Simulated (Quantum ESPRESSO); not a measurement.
# Which axis? Three views of VS₂

VS₂ (space group P3̄m1, No. 164), with a = 3.126 Å and c = 5.775 Å. The picture shows the structure after relaxing cell and atoms with PBEsol in Quantum ESPRESSO.

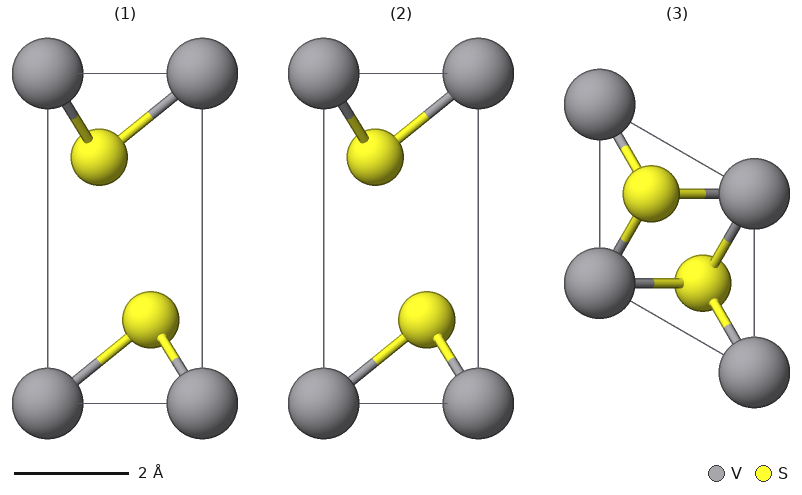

**Which panel looks down c?** Panel (3). Down c the outline of a hexagonal cell is a rhombus with angles of 60° and 120°, 3.13 Å on a side. The other two show rectangles of 2.71 by 5.78 Å, since a and b make an angle of 120° and so one of them is seen foreshortened.

Atoms that lie behind one another merge in such a view: the 10 balls drawn show at 6 places down a, 6 places down b and 6 places down c.

Run time: 5.1 min on 8 MPI ranks of Arm Neoverse V1, shared host (Quantum ESPRESSO's pw.x, cell relaxation, PBEsol, spin-polarised, VS2, 3 atoms, k-mesh 12×12×6, cutoff 612.3 eV).

[This study's Quantum ESPRESSO runs used version 7.5.]
